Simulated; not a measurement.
**Geometry relaxation, with input and output: Ru**

- system: Ru (6 atoms in the cell)
- method: DFT PBEsol, scalar-relativistic, plane waves, PAW, no spin polarisation

The structure derives from a Materials Project entry. It belongs to a series of runs on one base structure; here: 6 of 6 Ti sites taken by Ru, cell and atoms relaxed.

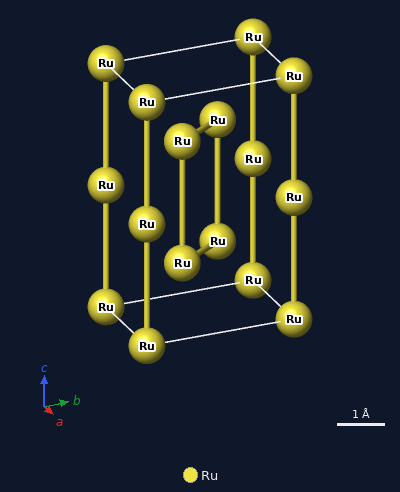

The input geometry (ball-and-stick view of the cell of the calculation, seen slightly off an axis). An atom can appear more than once, as a periodic image.

### Key numbers

| quantity | value |
| --- | --- |
| outcome | converged |
| space group (tolerance 0.01 Å) | P6/mmm (191) |
| electrons treated | 96 |
| free energy | −34897.3681 eV |
| Fermi energy | 23.424 eV |
| gap on the k-point mesh | none (metallic) |
| pressure | 0.00 GPa |
| final volume | 81.86 Å³ |
| largest force (length of the vector) at the end | under 0.001 eV/Å |
| final cell | a = 4.221 Å, b = 4.221 Å, c = 5.305 Å, α = 90.00°, β = 90.00°, γ = 120.00° |
| hardware | 1 thread of Intel Xeon @ 2.50GHz (Skylake/Cascade Lake), 189 GiB of memory available, shared host |
| wall time | 82 s |
| peak memory | 0.59 GiB |

### Input
```yaml
crystal:
  lattice:
    - [2.1106225259, -3.6557054505, 0.0]
    - [-4.2212450518, 0.0, 0.0]
    - [0.0, 0.0, -5.3049316606]
  atoms:
    - { symbol: Ru, position: [0.0, 1.0, 0.5] }
    - { symbol: Ru, position: [0.0, 1.0, 0.0] }
    - { symbol: Ru, position: [0.3333333333, 0.6666666667, 0.25] }
    - { symbol: Ru, position: [0.3333333333, 0.6666666667, 0.75] }
    - { symbol: Ru, position: [0.6666666667, 0.3333333333, 0.25] }
    - { symbol: Ru, position: [0.6666666667, 0.3333333333, 0.75] }
basis:
  ecutwfc: 420
kpoints:
  mp_grid: { grid: [12, 12, 8] }
hamiltonian:
  xc: pbesol
scf:
  occupations: { method: gaussian, width: 0.1 }
output:
  forces: true
  stress: true
  eigenvalues: true
relax:
  adjacent_minimum: "off"
  f_tol: 0.015
  max_steps: 60
  cell: { stress_tol: 0.15 }
```

Run as:
```bash
dft run input.yaml --threads 1 --pin off --max-ram 2560MiB --backend cpu --events-out ev --progress --plain --runs-dir out
```

### Output
```
Engine: dft, x86_64-unknown-linux-gnu
Pseudopotentials: kind: paw
Pseudopotential: Ru, paw, valence charge 16, recommended cutoff 420 eV (normal), Ru.paw
Functional definition: PBEsol
  exchange = pbesol_x
  correlation = pbesol_c
Crystal: 6 atoms, lattice volume = 81.864 Å³
Basis set: ecut = 420 eV, 1571 PW (Γ), exchange–correlation on 60×60×72 points (8 copies of the dense FFT grid, shifted against one another)
Bands: 58, of which v1, the nominal top of the filled ones, is band 48 counted from 1 (47 counted from 0)
Symmetry: 48 space group operations
Space group: P6/mmm (ITA 191), of the structure as read, at distance tolerance 4.3e-5 Å
k-points: 95 of 1152
Non-local potential: Ru, projectors of the file, l = 0: 3, l = 1: 2, l = 2: 2, l = 3: 1
PAW form: soft (Blöchl's): semilocal exchange-correlation on the pseudo side does not see the compensation charge
PAW frozen core: Ru, regenerated for the run's functional, and the local potential with it (the file was generated under x = pbe(κ = 0.804, μ = 0.2195149727645171), c = pbe(β = 0.06672455060314922))
PAW one-centre angular grid: Ru, 590 points (default); XC on 64 Gauss nodes
Initial density: superposition of atomic densities (neutral atoms: chi_scale 0, normalization atom), corrected by the library's trained network
Initial wavefunctions: pseudopotential atomic-orbital guess
Functional: x = pbesol(κ = 0.804, μ = 0.12345679012345678), c = pbesol(β = 0.046)
SCF iter   1: F=—  HF=-34897.389584 eV  |F-HF|=—  |Δ(HF+E_count)|=         —  Δρ=1.37e-2  dr2=1.09e-1  ethr=1.77e-3  ⟨swp⟩=5.2  Hψ=17478  notcnv=0
preconditioner: auto → Kerker (q_TF=auto, 2.802 Å⁻¹)  [metal: Δε(μ)=0.006 eV  Ē_g=5.081 eV  σ=0.100 eV  W_gap=0.04  n_scr=22 (ndim 8)  ℏωp=28.4 eV  f_vac=0.000  D(μ)=7.04/eV (n_scr^D=84)]
SCF iter   2: F=—  HF=-34897.372545 eV  |F-HF|=—  |Δ(HF+E_count)|=   1.70e-2  Δρ=6.57e-3  dr2=2.52e-2  ethr=1.13e-4  ⟨swp⟩=2.0  Hψ=10419  notcnv=0
SCF iter   3: F=—  HF=-34897.367990 eV  |F-HF|=—  |Δ(HF+E_count)|=   4.56e-3  Δρ=1.04e-3  dr2=5.50e-4  ethr=2.62e-5  ⟨swp⟩=2.0  Hψ=7548  notcnv=0
SCF iter   4: F=—  HF=-34897.368008 eV  |F-HF|=—  |Δ(HF+E_count)|=   1.85e-5  Δρ=1.29e-4  dr2=1.92e-5  ethr=5.73e-7  ⟨swp⟩=2.3  Hψ=8191  notcnv=0
SCF iter   5: F=—  HF=-34897.368054 eV  |F-HF|=—  |Δ(HF+E_count)|=   4.61e-5  Δρ=3.27e-5  dr2=5.81e-7  ethr=2.00e-8  ⟨swp⟩=2.0  Hψ=7601  notcnv=0
SCF iter   6: F=-34897.368054 eV  HF=-34897.368054 eV  |F-HF|=2.95e-8  |Δ(HF+E_count)|=   1.33e-7  Δρ=7.61e-6  dr2=5.46e-8  ethr=1.04e-10  ⟨swp⟩=8.1  Hψ=21359  notcnv=0
SCF 1 converged in 6 iterations: F = -34897.368054 eV  dr2 = 5.46e-8
  greatest PAW one-centre occupation: 0.999 electrons in one spin orbital (limit 2), on the Ru atom at site 5 (counted from 0), in its partial waves of l = 0
relax step   1: F+E_penalty+E_count = -34897.36805427 eV  Δ(F+E_penalty+E_count) = +0.000e0 eV  max|allowed force component| = 2.120e-17 eV/Å  Δτ_max = 0.0000 Å  P = -0.003 GPa  Ω = 81.864 Å³  (6 SCF iters, dr2 threshold 1.00e-7 eV, accepted)
Initial density: handed on by an earlier stage of this run
Initial wavefunctions: pseudopotential atomic-orbital guess (no wavefunctions were taken with the density)
iter 1 solved again at ethr=5.70e-8 eV; its pass at ethr=3.10e-3 eV (dr2=5.48e-5 eV) is discarded
SCF iter   1: F=—  HF=-34897.368000 eV  |F-HF|=—  |Δ(HF+E_count)|=         —  Δρ=7.41e-6  dr2=5.14e-8  ethr=5.70e-8  ⟨swp⟩=3.0  Hψ=32903  notcnv=0
preconditioner: auto → Kerker (q_TF=auto, 2.802 Å⁻¹)  [metal: Δε(μ)=0.001 eV  Ē_g=5.052 eV  σ=0.100 eV  W_gap=0.01  n_scr=22 (ndim 8)  ℏωp=28.4 eV  f_vac=0.000  D(μ)=7.42/eV (n_scr^D=96)]
SCF iter   2: F=—  HF=-34897.368054 eV  |F-HF|=—  |Δ(HF+E_count)|=   5.39e-5  Δρ=4.71e-6  dr2=2.14e-8  ethr=5.36e-11  ⟨swp⟩=2.5  Hψ=10149  notcnv=0
SCF iter   3: F=—  HF=-34897.368054 eV  |F-HF|=—  |Δ(HF+E_count)|=   3.43e-9  Δρ=1.33e-6  dr2=1.14e-9  ethr=2.23e-11  ⟨swp⟩=2.1  Hψ=8220  notcnv=0
iter 4 did not close the SCF: its close was put off for the readings that it lacked (scf_convergence_deferred on its scf_iter line)
SCF iter   4: F=-34897.368054 eV  HF=-34897.368054 eV  |F-HF|=1.38e-10  |Δ(HF+E_count)|=  1.75e-10  Δρ=5.22e-7  dr2=2.44e-10  ethr=1.18e-12  ⟨swp⟩=2.0  Hψ=9593  notcnv=0
iter 5 did not close the SCF: its close was put off for the readings that it lacked (scf_convergence_deferred on its scf_iter line)
SCF iter   5: F=-34897.368054 eV  HF=-34897.368054 eV  |F-HF|=0.00e0  |Δ(HF+E_count)|=  8.73e-11  Δρ=7.24e-8  dr2=3.47e-12  ethr=1.00e-12  ⟨swp⟩=1.0  Hψ=5510  notcnv=0
SCF iter   6: F=-34897.368054 eV  HF=-34897.368054 eV  |F-HF|=1.46e-11  |Δ(HF+E_count)|=  1.46e-11  Δρ=1.98e-8  dr2=1.56e-13  ethr=1.00e-12  ⟨swp⟩=2.2  Hψ=15898  notcnv=0
SCF 2 converged in 6 iterations: F = -34897.368054 eV  dr2 = 1.56e-13
relax step   2: F+E_penalty+E_count = -34897.36805429 eV  Δ(F+E_penalty+E_count) = -2.377e-8 eV  max|allowed force component| = 4.163e-17 eV/Å  Δτ_max = 0.0000 Å  P = -0.003 GPa  Ω = 81.864 Å³  stress off target by 5.52e-2 GPa  SCF on the basis re-selected at this cell (its energy is not comparable with the rows above)  (6 SCF iters)
```

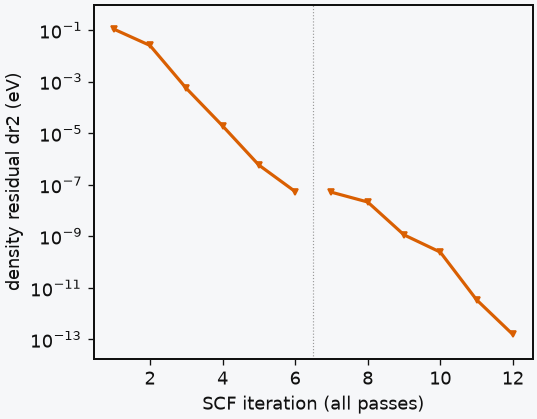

Convergence of the self-consistent field: density residual dr2 against the SCF iteration. The dotted lines part the SCF passes of the relaxation: geometry steps, rejected trials and re-solves on a re-selected basis. The passes take 6 and 6 iterations.

```
basis re-selected at this cell: Δ(F+E_penalty+E_count) = -2.377e-8 eV, ΔP = +0.000 GPa vs the last step (what re-selecting the basis moved, of the pressure what is left beyond the Pulay correction that the steps carried, after the strain that the cell walked since its last selection, with what the two solves' SCF thresholds leave and, on support functions, any second-order correction that the steps lacked; it is no measure of the basis error at this ecutwfc). This SCF's stress stands 5.52e-2 GPa from its target on what of the cell is left free (relax.cell.stress_tol is 1.50e-1 GPa) and its largest allowed force component is 4.16e-17 eV/Å (relax.f_tol is 1.50e-2 eV/Å): within both
SCF converged after 6 iterations
Free energy (F): -34897.368054 eV
Harris-Foulkes:  -34897.368054 eV  (|F-HF|=1.46e-11)
Internal energy: -34897.330963 eV  (E = F + TS)
E sigma→0 (E₀):  -34897.349509 eV
Entropy (-TS):   -0.037091 eV (-6.182 meV/atom)
Fermi energy:    23.423570 eV
--- Per-component energies (eV) ---
  E_band       = -340.405819
  E_kinetic    = 3087.809881
  E_local      = -7635.567590  (includes V_loc(G=0)·N_el)
  E_nonlocal   = 2071.132490
  E_hartree    = 2452.302728
  E_xc         = -1137.282689
  E_vxc        = -1432.671912  (∫ρ·V_xc dr)
  E_paw        = -20397.531344  (= ΣΔE_a)
  E_vpaw       = -1335.713052  (= ΣTr[D̂ρ^β])
  E_aug_tail   = -0.001090  (compensation charges beyond the density's cutoff)
  E_ewald      = -13339.713124
  E_core_change = 1.519776  (= ΣΔE_core)
  E_smearing   = -0.037091  (= −TS)
  E_closure    = 0.000000  (closes the sum)
  Σ components = -34897.368054   (vs F -34897.368054, Δ=0.00e0)
--- Forces (eV/Å), atoms counted from 1 ---
  atom   1  Ru     0.00000000    -0.00000000     0.00000000
  atom   2  Ru     0.00000000    -0.00000000     0.00000000
  atom   3  Ru    -0.00000000    -0.00000000     0.00000000
  atom   4  Ru    -0.00000000    -0.00000000     0.00000000
  atom   5  Ru    -0.00000000     0.00000000    -0.00000000
  atom   6  Ru    -0.00000000     0.00000000    -0.00000000
  max |Σ_I F_I| component: 4.63e-17 eV/Å
--- Stress (GPa, compression-positive) ---
        0.022829       0.000000       0.000000
       -0.000000       0.022829       0.000000
        0.000000       0.000000      -0.055176
  P = ⅓ Tr σ = -0.0032 GPa (-0.032 kbar)
--- Band table (eV; the first three rows and the last of 95) ---
  k-point 0: bands = ["-49.8198", "-49.7214", "-49.5535", "-49.5174", "-49.5150", "-49.4525", "-20.1847", "-20.1847", "-20.1061", "-20.1061", "-20.0254", "-19.8644", "-19.7703", "-19.7703", "-19.7614", "-19.5360", "-19.5360", "-19.4581", "-19.2424", "-19.2424", "-19.1790", "-19.1645", "-19.1265", "-19.1265", "15.2262", "17.1810", "17.1810", "17.2305", "17.8875", "17.8875", "18.5843", "19.8900", "19.8900", "19.9236", "19.9236", "19.9982", "20.1080", "20.5431", "21.2166", "21.2166", "21.2264", "21.2264", "21.3917", "21.3917", "21.9356", "21.9356", "22.0455", "22.0455", "24.1130", "24.1130", "24.8202", "24.8202", "25.1625", "25.1625", "25.9629", "26.9644", "27.6414", "32.9036"]
  k-point 1: bands = ["-49.8162", "-49.7253", "-49.5519", "-49.5163", "-49.5150", "-49.4549", "-20.1817", "-20.1817", "-20.1092", "-20.1092", "-20.0053", "-19.8378", "-19.7632", "-19.7632", "-19.7399", "-19.5487", "-19.5487", "-19.4809", "-19.2343", "-19.2343", "-19.2018", "-19.1915", "-19.1291", "-19.1291", "15.3376", "17.2561", "17.2561", "17.3458", "17.9487", "17.9487", "18.4148", "19.7365", "19.7365", "19.8156", "19.8156", "20.0376", "20.1602", "20.6565", "21.1218", "21.1218", "21.2035", "21.2035", "21.4375", "21.4375", "22.0650", "22.0650", "22.1613", "22.1613", "24.0606", "24.0606", "24.8052", "24.8052", "25.1038", "25.1038", "25.5958", "25.8827", "28.7229", "32.9924"]
  k-point 2: bands = ["-49.8060", "-49.7365", "-49.5474", "-49.5201", "-49.5080", "-49.4620", "-20.1732", "-20.1732", "-20.1177", "-20.1177", "-19.9473", "-19.7621", "-19.7426", "-19.7426", "-19.6783", "-19.5815", "-19.5815", "-19.5454", "-19.2682", "-19.2665", "-19.2143", "-19.2143", "-19.1369", "-19.1369", "15.6582", "17.4768", "17.4768", "17.6764", "17.9745", "18.1273", "18.1273", "19.3313", "19.3313", "19.5331", "19.5331", "19.7882", "20.6366", "20.9987", "21.0303", "21.0303", "21.1669", "21.1669", "21.5652", "21.5652", "22.0869", "22.0869", "22.5714", "22.5714", "23.9084", "23.9084", "24.5841", "24.6784", "24.7690", "24.7690", "24.9641", "24.9641", "30.0418", "33.2322"]
  k-point 94: bands = ["-49.6219", "-49.6219", "-49.6219", "-49.6219", "-49.5490", "-49.5490", "-20.3068", "-20.3068", "-19.8668", "-19.8668", "-19.8668", "-19.8668", "-19.6236", "-19.6236", "-19.6236", "-19.6236", "-19.5066", "-19.5066", "-19.3806", "-19.3806", "-19.3806", "-19.3806", "-19.1470", "-19.1470", "17.5312", "17.5312", "18.4011", "18.4011", "18.6830", "18.6830", "18.6830", "18.6830", "19.7748", "19.7748", "19.7748", "19.7748", "20.1824", "20.1824", "20.1824", "20.1824", "21.1012", "21.1012", "21.1012", "21.1012", "21.5855", "21.5855", "23.4146", "23.4146", "23.9326", "23.9326", "23.9326", "23.9326", "24.7996", "24.7996", "25.2088", "25.2088", "26.7341", "26.7341"]
--- Relaxed structure (1 steps of the walk, 1 accepted, 1 SCFs on fresh bases) ---
  F+E_penalty+E_count = -34897.36805429 eV   max|allowed force component| = 4.163e-17 eV/Å   (the final SCF, on the basis selected at the relaxed cell)
  cell:  # Å, volume = 81.8637 Å³
    - [2.1106225259120786, -3.6557054504790796, 0.0]
    - [-4.221245051824157, 0.0, 0.0]
    - [0.0, 0.0, -5.3049316606]
  atoms:
    - { symbol: Ru, position: [0.0, 1.0, 0.5000000000000001] }
    - { symbol: Ru, position: [0.0, 1.0, 0.0] }
    - { symbol: Ru, position: [0.3333333333333333, 0.6666666666666666, 0.25000000000000006] }
    - { symbol: Ru, position: [0.3333333333333333, 0.6666666666666666, 0.7500000000000001] }
    - { symbol: Ru, position: [0.6666666666666666, 0.3333333333333333, 0.25000000000000006] }
    - { symbol: Ru, position: [0.6666666666666666, 0.3333333333333333, 0.7500000000000001] }
```

### Trajectory as extended XYZ (Å, eV, eV/Å), 2 frames, from step=1 to step=2
```
6
Lattice="2.1106 -3.6557 0.0000 -4.2212 0.0000 0.0000 0.0000 0.0000 -5.3049" Properties=species:S:1:pos:R:3:forces:R:3 step=1 energy=-34897.36805 pressure_GPa=-0.00
Ru   -4.2212    0.0000   -2.6525    0.0000   0.0000   0.0000
Ru   -4.2212    0.0000    0.0000    0.0000   0.0000   0.0000
Ru   -2.1106   -1.2186   -1.3262    0.0000   0.0000   0.0000
Ru   -2.1106   -1.2186   -3.9787    0.0000   0.0000   0.0000
Ru    0.0000   -2.4371   -1.3262    0.0000   0.0000   0.0000
Ru    0.0000   -2.4371   -3.9787    0.0000   0.0000   0.0000
6
Lattice="2.1106 -3.6557 0.0000 -4.2212 0.0000 0.0000 0.0000 0.0000 -5.3049" Properties=species:S:1:pos:R:3:forces:R:3 step=2 energy=-34897.36805 pressure_GPa=-0.00
Ru   -4.2212    0.0000   -2.6525    0.0000   0.0000   0.0000
Ru   -4.2212    0.0000    0.0000    0.0000   0.0000   0.0000
Ru   -2.1106   -1.2186   -1.3262    0.0000   0.0000   0.0000
Ru   -2.1106   -1.2186   -3.9787    0.0000   0.0000   0.0000
Ru    0.0000   -2.4371   -1.3262    0.0000   0.0000   0.0000
Ru    0.0000   -2.4371   -3.9787    0.0000   0.0000   0.0000
```
